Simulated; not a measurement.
**Mo₂₇SiH₉C₂N: single-point calculation (part 1 of 2)**

The run: single-point calculation of Mo₂₇SiH₉C₂N (slab, 40 atoms in the cell). Method and program: DFT PBE+D3(BJ), scalar-relativistic, plane waves, PAW, no spin polarisation.

The structure derives from an entry of the Crystallography Open Database. It belongs to a series of runs on one base structure; here: the whole at its places in the relaxed adsorbed structure. Figures and captions count atoms from 1; the log counts them from 0 in places.

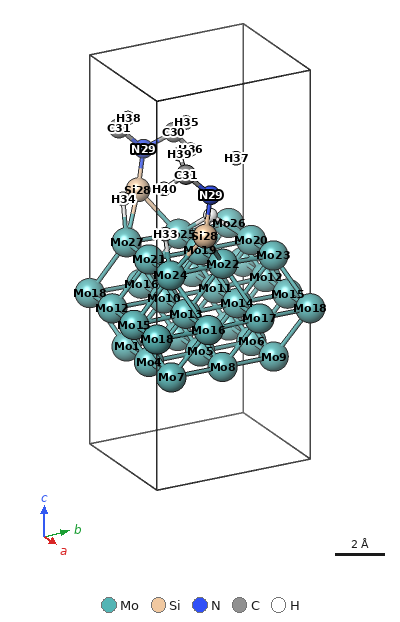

**Figure 1.** The input geometry (ball-and-stick view of the cell of the calculation, with the vacuum cut short, seen slightly off an axis; atoms are numbered from 1 in the order of the input).

Input file:
```yaml
crystal:
  lattice:
    - [8.1325419176, 0.0, 0.0]
    - [-2.7108473059, 7.6674340509, 0.0]
    - [0.0, 0.0, 26.5531951133]
  atoms:
    - { symbol: Mo, position: [0.1666666667, 0.1666666667, 0.3012820102] }
    - { symbol: Mo, position: [0.1666666667, 0.5, 0.3012820102] }
    - { symbol: Mo, position: [0.1666666667, 0.8333333333, 0.3012820102] }
    - { symbol: Mo, position: [0.5, 0.1666666667, 0.3012820102] }
    - { symbol: Mo, position: [0.5, 0.5, 0.3012820102] }
    - { symbol: Mo, position: [0.5, 0.8333333333, 0.3012820102] }
    - { symbol: Mo, position: [0.8333333333, 0.1666666667, 0.3012820102] }
    - { symbol: Mo, position: [0.8333333333, 0.5, 0.3012820102] }
    - { symbol: Mo, position: [0.8333333333, 0.8333333333, 0.3012820102] }
    - { symbol: Mo, position: [0.3360366777, 0.3354907139, 0.3819578015] }
    - { symbol: Mo, position: [0.3358909271, 0.6703660979, 0.381258256] }
    - { symbol: Mo, position: [0.3317262163, 0.0011848054, 0.3825026048] }
    - { symbol: Mo, position: [0.6669876468, 0.3332835746, 0.3821339946] }
    - { symbol: Mo, position: [0.6681043938, 0.6656084309, 0.3826086459] }
    - { symbol: Mo, position: [0.6637333644, -0.002083452, 0.3808815895] }
    - { symbol: Mo, position: [0.0015549806, 0.3349498195, 0.3807498433] }
    - { symbol: Mo, position: [-0.000117399, 0.6678027929, 0.382637836] }
    - { symbol: Mo, position: [-0.0012064336, -0.0002712922, 0.3822686297] }
    - { symbol: Mo, position: [0.5043225869, 0.4959600142, 0.4635429184] }
    - { symbol: Mo, position: [0.4960824799, 0.8334546091, 0.4622237308] }
    - { symbol: Mo, position: [0.4966203687, 0.1680523839, 0.4644562743] }
    - { symbol: Mo, position: [0.8376631677, 0.4991421016, 0.4662561915] }
    - { symbol: Mo, position: [0.8361859835, 0.8303421001, 0.4628881436] }
    - { symbol: Mo, position: [0.8257689462, 0.1640864914, 0.4635074431] }
    - { symbol: Mo, position: [0.1696132815, 0.5045191986, 0.4643307668] }
    - { symbol: Mo, position: [0.1607726342, 0.8357029981, 0.4644236287] }
    - { symbol: Mo, position: [0.1694313948, 0.1656070513, 0.4676310196] }
    - { symbol: Si, position: [0.0223598731, 0.3042955588, 0.5336097624] }
    - { symbol: "N", position: [0.0194384973, 0.3411418493, 0.5971084013] }
    - { symbol: C, position: [0.0711759738, 0.5153376286, 0.6184615987] }
    - { symbol: C, position: [-0.0232115308, 0.1999805195, 0.6335761738] }
    - { symbol: H, position: [0.3795056686, 0.6199571201, 0.5040257663] }
    - { symbol: H, position: [-0.1747804955, 0.1296901354, 0.5309338801] }
    - { symbol: H, position: [0.1413666827, 0.1541252887, 0.535485747] }
    - { symbol: H, position: [0.1906309491, 0.5434066909, 0.6415367992] }
    - { symbol: H, position: [0.0971689567, 0.6125744165, 0.588087251] }
    - { symbol: H, position: [-0.0332143213, 0.530807231, 0.6426508183] }
    - { symbol: H, position: [0.0896858193, 0.2085387995, 0.6579081671] }
    - { symbol: H, position: [-0.1320289641, 0.2028480034, 0.6580897278] }
    - { symbol: H, position: [-0.0628147824, 0.0732941254, 0.6142640864] }
basis:
  ecutwfc: 420
kpoints:
  mp_grid: { grid: [3, 3, 1] }
hamiltonian:
  xc: pbe
  dispersion: d3bj
scf:
  occupations: { method: gaussian, width: 0.1 }
output:
  forces: true
  eigenvalues: true
  write_density: true
  volumetric_format: npy
efield:
  axis: 3
  dipole_correction: true
  ramp_width: 0.04
```

Hardware: 8 threads of Intel Xeon (Emerald Rapids), 32 GiB of memory available, shared host.

Launch command:
```bash
dft run input.yaml --threads 8 --pin off --max-ram 20480MiB --backend cpu --events-out ev --progress --plain --runs-dir out
```

What the program printed:
```
Engine: dft, x86_64-unknown-linux-gnu
Pseudopotentials: kind: paw
Pseudopotential: Mo, paw, valence charge 14, recommended cutoff 420 eV (normal), Mo.paw
Pseudopotential: Si, paw, valence charge 4, recommended cutoff 420 eV (normal), Si.paw
Pseudopotential: N, paw, valence charge 5, recommended cutoff 420 eV (normal), N.paw
Pseudopotential: C, paw, valence charge 4, recommended cutoff 420 eV (normal), C.paw
Pseudopotential: H, paw, valence charge 1, recommended cutoff 420 eV (normal), H.paw
Functional definition: PBE
  parameter kappa = 0.804
  parameter beta = 0.06672455060314922
  exchange = pbe_x(kappa = kappa, mu = beta*pi^2/3)
  correlation = pbe_c(beta = beta)
Crystal: 40 atoms, lattice volume = 1655.744 Å³
Basis set: ecut = 420 eV, 32413 PW (Γ), exchange–correlation on 120×120×360 points (8 copies of the dense FFT grid, shifted against one another)
Bands: 243, of which v1, the nominal top of the filled ones, is band 202 counted from 1 (201 counted from 0)
Symmetry: 1 space group operations
Space group: P1 (ITA 1), of the structure as read, at distance tolerance 1.2e-4 Å
k-points: 5 of 9 (time reversal used)
Non-local potential: Mo, projectors of the file, l = 0: 3, l = 1: 2, l = 2: 2, l = 3: 1
Non-local potential: Si, projectors of the file, l = 0: 2, l = 1: 2, l = 2: 2
Non-local potential: N, projectors of the file, l = 0: 2, l = 1: 2, l = 2: 1
Non-local potential: C, projectors of the file, l = 0: 2, l = 1: 2, l = 2: 1
Non-local potential: H, projectors of the file, l = 0: 2, l = 1: 1
PAW form: soft (Blöchl's): semilocal exchange-correlation on the pseudo side does not see the compensation charge
PAW one-centre angular grid: Mo, 590 points (default); XC on 64 Gauss nodes
PAW one-centre angular grid: Si, 110 points (default); XC on 64 Gauss nodes
PAW one-centre angular grid: N, 110 points (default); XC on 64 Gauss nodes
PAW one-centre angular grid: C, 110 points (default); XC on 64 Gauss nodes
PAW one-centre angular grid: H, 110 points (default); XC on 64 Gauss nodes
Initial density: superposition of atomic densities (neutral atoms: chi_scale 0, normalization atom), corrected by the library's trained network
Initial wavefunctions: pseudopotential atomic-orbital guess
Functional: x = pbe(κ = 0.804, μ = 0.2195149727645171), c = pbe(β = 0.06672455060314922)
SCF iter   1: F=—  HF=-135473.278321 eV  |F-HF|=—  |Δ(HF+E_count)|=         —  Δρ=6.32e-3  dr2=7.96e0  ethr=1.77e-3  p=0.335 e·Å  D=3.66e-2 V/Å  ΔV_dip=-0.97 eV  dr2_dipole=2.34e0  V_vac-E_F(+/−)=3.91/4.88 eV  ⟨swp⟩=9.2  Hψ=5428  notcnv=0
efield: sawtooth ramp at fractional position 0.9597 (placed from the atoms, in the widest stretch of the axis that holds none; the zero of the levels goes with the place), width 0.0400; the density the first Hamiltonian is built on has a dipole p = 0.335 e·Å; the dipole correction subtracts the counter field D = 3.66e-2 V/Å, which shifts the + side's vacuum level by -0.97 eV against the − side's; the planar-averaged density in the ramp window peaks in size at 2.3e-5 e/Å³
preconditioner: auto → LDOS  [metal: Δε(μ)=0.052 eV  Ē_g=4.640 eV  σ=0.100 eV  W_gap=0.28  n_scr=284 (ndim 8)  ℏωp=12.5 eV  f_vac=0.627  D(μ)=25.64/eV (n_scr^D=138)  β→1.0]
SCF iter   2: F=—  HF=-135473.213585 eV  |F-HF|=—  |Δ(HF+E_count)|=   6.47e-2  Δρ=5.38e-3  dr2=1.33e0  ethr=1.77e-3  p=0.228 e·Å  D=2.49e-2 V/Å  ΔV_dip=-0.66 eV  dr2_dipole=2.45e-1  V_vac-E_F(+/−)=3.88/4.54 eV  ⟨swp⟩=2.0  Hψ=1899  notcnv=0  defer=26
SCF iter   3: F=—  HF=-135473.072761 eV  |F-HF|=—  |Δ(HF+E_count)|=   1.41e-1  Δρ=1.31e-3  dr2=5.69e-2  ethr=3.30e-4  p=0.241 e·Å  D=2.63e-2 V/Å  ΔV_dip=-0.70 eV  dr2_dipole=5.74e-3  V_vac-E_F(+/−)=3.92/4.62 eV  ⟨swp⟩=2.2  Hψ=1841  notcnv=0  defer=7
SCF iter   4: F=—  HF=-135473.067811 eV  |F-HF|=—  |Δ(HF+E_count)|=   4.95e-3  Δρ=2.32e-4  dr2=4.10e-3  ethr=1.41e-5  p=0.261 e·Å  D=2.85e-2 V/Å  ΔV_dip=-0.76 eV  dr2_dipole=9.66e-4  V_vac-E_F(+/−)=3.84/4.60 eV  ⟨swp⟩=3.0  Hψ=1910  notcnv=0  defer=7
SCF iter   5: F=—  HF=-135473.068281 eV  |F-HF|=—  |Δ(HF+E_count)|=   4.70e-4  Δρ=9.70e-5  dr2=2.11e-4  ethr=1.01e-6  p=0.259 e·Å  D=2.83e-2 V/Å  ΔV_dip=-0.75 eV  dr2_dipole=5.77e-7  V_vac-E_F(+/−)=3.84/4.59 eV  ⟨swp⟩=3.0  Hψ=1560  notcnv=0  defer=7
SCF iter   6: F=—  HF=-135473.068350 eV  |F-HF|=—  |Δ(HF+E_count)|=   6.86e-5  Δρ=3.95e-5  dr2=3.02e-5  ethr=5.22e-8  p=0.260 e·Å  D=2.84e-2 V/Å  ΔV_dip=-0.75 eV  dr2_dipole=5.56e-7  V_vac-E_F(+/−)=3.84/4.59 eV  ⟨swp⟩=3.0  Hψ=1719  notcnv=0  defer=7
SCF iter   7: F=—  HF=-135473.069794 eV  |F-HF|=—  |Δ(HF+E_count)|=   1.44e-3  Δρ=1.16e-5  dr2=2.39e-6  ethr=7.49e-9  p=0.260 e·Å  D=2.84e-2 V/Å  ΔV_dip=-0.76 eV  dr2_dipole=2.27e-8  V_vac-E_F(+/−)=3.84/4.59 eV  ⟨swp⟩=3.0  Hψ=1985  notcnv=0  defer=8
SCF iter   8: F=—  HF=-135473.069797 eV  |F-HF|=—  |Δ(HF+E_count)|=   3.54e-6  Δρ=3.69e-6  dr2=3.29e-7  ethr=5.92e-10  p=0.260 e·Å  D=2.84e-2 V/Å  ΔV_dip=-0.76 eV  dr2_dipole=7.33e-9  V_vac-E_F(+/−)=3.84/4.59 eV  ⟨swp⟩=2.8  Hψ=1708  notcnv=0  defer=8
SCF iter   9: F=-135473.069799 eV  HF=-135473.069798 eV  |F-HF|=1.13e-7  |Δ(HF+E_count)|=   1.00e-6  Δρ=1.43e-6  dr2=6.88e-8  ethr=2.48e-11  p=0.260 e·Å  D=2.84e-2 V/Å  ΔV_dip=-0.75 eV  dr2_dipole=7.02e-9  V_vac-E_F(+/−)=3.84/4.59 eV  ⟨swp⟩=18.0  Hψ=6129  notcnv=0
SCF 1 converged in 9 iterations: F = -135473.069799 eV  dr2 = 6.88e-8
  greatest PAW one-centre occupation: 0.998 electrons in one spin orbital (limit 2), on the Mo atom at site 1 (counted from 0), in its partial waves of l = 0
```

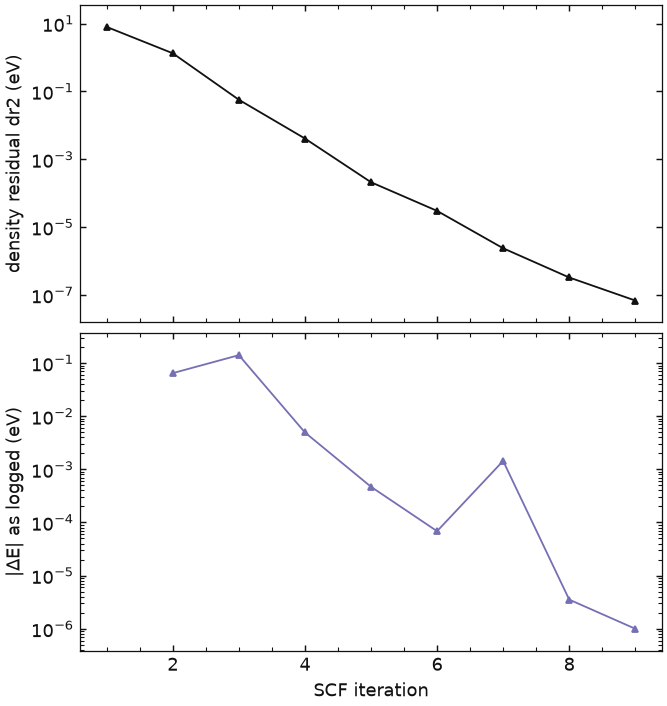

**Figure 2.** Convergence of the self-consistent field: density residual dr2 and size of the energy change against the SCF iteration. The residual falls at every step.

```
SCF converged after 9 iterations
Free energy (F): -135473.069799 eV
Harris-Foulkes:  -135473.069798 eV  (|F-HF|=1.13e-7)
Internal energy: -135472.937690 eV  (E = F + TS)
E sigma→0 (E₀):  -135473.003744 eV
Entropy (-TS):   -0.132109 eV (-3.303 meV/atom)
Fermi energy:    2.684059 eV
Dipole field:    D = 0.028470 V/Å  (p = 0.260507 e·Å, saw-weighted, corrected)
Work function:   Φ+ = 3.8361 eV   Φ− = 4.5921 eV
Levels:          The Fermi level and band energies are counted from a zero that moves with the ramp; work functions are not
--- Per-component energies (eV) ---
  E_band       = -8494.512276
  E_kinetic    = 12378.720446
  E_local      = -564900.943781  (includes V_loc(G=0)·N_el)
  E_nonlocal   = 4012.286625
  E_hartree    = 275216.800041
  E_xc         = -5230.266349
  E_vxc        = -6507.375701  (∫ρ·V_xc dr)
  E_paw        = -87283.660638  (= ΣΔE_a)
  E_vpaw       = -3936.219477  (= ΣTr[D̂ρ^β])
  E_aug_tail   = -0.010439  (compensation charges beyond the density's cutoff)
  E_efield     = 0.003708  (sawtooth field / dipole correction)
  E_vefield    = 25.485726  (∫n·V_field dr)
  E_ewald      = 230348.260718
  E_disp       = -14.128022  (pairwise vdW)
  E_smearing   = -0.132109  (= −TS)
  E_closure    = -0.000000  (closes the sum)
  Σ components = -135473.069799   (vs F -135473.069799, Δ=0.00e0)
--- Forces (eV/Å), atoms counted from 1 ---
  atom   1  Mo    -0.02939170     0.07860666    -0.00966367
  atom   2  Mo    -0.03696603    -0.13128294    -0.02676491
  atom   3  Mo    -0.14237680     0.14084989    -0.01142050
  atom   4  Mo    -0.10081777     0.14476760    -0.08567435
  atom   5  Mo     0.10239083    -0.16299253     0.08908841
  atom   6  Mo    -0.06314931     0.05777718     0.14993451
  atom   7  Mo     0.04577331    -0.02470903    -0.08848745
  atom   8  Mo     0.08158649    -0.08828053    -0.08323030
  atom   9  Mo     0.14063848     0.00117118     0.07052854
  atom  10  Mo     0.00112199    -0.00486190     0.00156717
  atom  11  Mo    -0.00123483    -0.00101243    -0.00589613
  atom  12  Mo    -0.00267368    -0.00253590    -0.00222563
  atom  13  Mo     0.00335159    -0.00027606     0.00561277
  atom  14  Mo     0.00247559     0.00409379    -0.00381701
  atom  15  Mo     0.00044769    -0.00551366     0.00856309
  atom  16  Mo    -0.00105628    -0.00516572    -0.00614852
  atom  17  Mo    -0.00940262     0.00208935    -0.00153059
  atom  18  Mo     0.00164322     0.00162976     0.00205954
  atom  19  Mo     0.00729748    -0.00228566    -0.00375500
  atom  20  Mo     0.00440042     0.00109780     0.00604375
  atom  21  Mo    -0.00149284    -0.00123623    -0.00207495
  atom  22  Mo    -0.00553731     0.00258114    -0.00227551
  atom  23  Mo    -0.00460695     0.00550354     0.00763247
  atom  24  Mo    -0.00732731    -0.00042582     0.00256358
  atom  25  Mo    -0.00017285    -0.00148817     0.00422683
  atom  26  Mo     0.00388605     0.00579193    -0.00109244
  atom  27  Mo    -0.00191886    -0.02121845    -0.01352422
  atom  28  Si     0.00387309     0.00933564     0.03677539
  atom  29  N     -0.00495683    -0.03334163     0.02307273
  atom  30  C      0.01719610     0.01454675    -0.00536451
  atom  31  C      0.00831738     0.01751799    -0.00091494
  atom  32  H     -0.00258716     0.00484881    -0.00004995
  atom  33  H      0.00100165    -0.00810156    -0.01105823
  atom  34  H      0.00495671     0.01029725     0.00663798
  atom  35  H     -0.03034593    -0.01283660    -0.02825040
  atom  36  H      0.00013362    -0.02685431     0.02782231
  atom  37  H      0.01613344     0.00354063    -0.01555485
  atom  38  H     -0.02684780    -0.00350358    -0.02522540
  atom  39  H      0.02184878     0.00867469    -0.02093578
  atom  40  H      0.00438599     0.02327740     0.01268680
  max |Σ_I F_I| component: 1.19e-4 eV/Å
--- Band table (eV; the first three rows and the last of 5) ---
  k-point 0: bands = ["-58.5397", "-58.4063", "-58.3997", "-58.3882", "-58.3839", "-58.3434", "-58.3269", "-58.2902", "-58.2818", "-58.2645", "-58.2155", "-58.1836", "-58.1716", "-58.1535", "-58.1476", "-58.1449", "-58.1407", "-58.1222", "-58.1110", "-58.0948", "-58.0692", "-58.0660", "-58.0599", "-58.0567", "-58.0443", "-58.0311", "-57.9806", "-33.0868", "-33.0470", "-33.0362", "-33.0166", "-32.9992", "-32.9503", "-32.9371", "-32.9292", "-32.9253", "-32.9182", "-32.9177", "-32.9126", "-32.9057",
      "-32.8773", "-32.8702", "-32.8157", "-32.7790", "-32.7677", "-32.7597", "-32.6163", "-32.6060", "-32.5853", "-32.5774", "-32.5709", "-32.5557", "-32.5277", "-32.5142", "-32.5028", "-32.4991", "-32.4974", "-32.4755", "-32.4585", "-32.4474", "-32.4344", "-32.4254", "-32.4139", "-32.4049", "-32.3894", "-32.3669", "-32.3516", "-32.2801", "-32.2636", "-32.2516", "-32.2500", "-32.2412", "-32.2314", "-32.2105", "-32.2041", "-32.1972", "-32.1933", "-32.1590", "-32.0700", "-32.0492",
      "-32.0427", "-32.0303", "-32.0234", "-32.0115", "-32.0103", "-31.9989", "-31.9497", "-31.9481", "-31.9318", "-31.9253", "-31.9227", "-31.9101", "-31.9011", "-31.8809", "-31.8625", "-31.8399", "-31.7881", "-31.7292", "-31.7099", "-31.7016", "-31.6910", "-31.6863", "-31.6686", "-31.6614", "-31.6559", "-31.6465", "-31.6026", "-31.5941", "-15.8582", "-10.9525", "-8.9489", "-6.5171", "-4.6632", "-4.4731", "-4.4543", "-3.7804", "-3.2144", "-2.8581", "-2.6434", "-2.4619",
      "-2.3838", "-2.2124", "-2.1379", "-2.0569", "-2.0491", "-2.0388", "-1.9136", "-1.8452", "-1.8022", "-1.7893", "-1.6199", "-1.5615", "-1.5518", "-1.4863", "-1.4550", "-1.4284", "-1.4177", "-1.1890", "-1.1808", "-1.1528", "-1.0036", "-0.9856", "-0.9500", "-0.9187", "-0.8799", "-0.8400", "-0.6398", "-0.6097", "-0.5987", "-0.5560", "-0.4807", "-0.4389", "-0.3272", "-0.1969", "-0.1474", "-0.1348", "-0.1230", "-0.0987", "-0.0574", "-0.0111",
      "0.0018", "0.0635", "0.0924", "0.1566", "0.2835", "0.3429", "0.3865", "0.4352", "0.6323", "0.6448", "0.6846", "0.7007", "0.7168", "0.7695", "0.7858", "0.8550", "0.9151", "1.0185", "1.0935", "1.1643", "1.2408", "1.3951", "1.4400", "1.4532", "1.8182", "1.9028", "1.9272", "1.9431", "1.9986", "2.0647", "2.1448", "2.2630", "2.3295", "2.3873", "2.4462", "2.5277", "2.5394", "2.5562", "2.5734", "2.6363",
      "2.6498", "2.7719", "2.8717", "3.0713", "3.2138", "3.2358", "3.5864", "3.6128", "3.6627", "3.8273", "3.8528", "3.8737", "3.8851", "3.9183", "3.9821", "4.0095", "4.0340", "4.0442", "4.0574", "4.0699", "4.1097", "4.1741", "4.1878", "4.2142", "4.2532", "4.2613", "4.3023", "4.3188", "4.3364", "4.3522", "4.4035", "4.4138", "4.4469", "4.4663", "4.4875", "4.5422", "4.5637", "4.6338", "4.6472", "4.6957",
      "4.7092", "4.7389", "4.8144"]
```

Cost: the PBE+D3(BJ) single point behind this (40 atoms in its input) took 17 s of wall time on 8 threads of Intel Xeon Platinum 8559C (Emerald Rapids). The machine was shared with other jobs. The program was a development build.
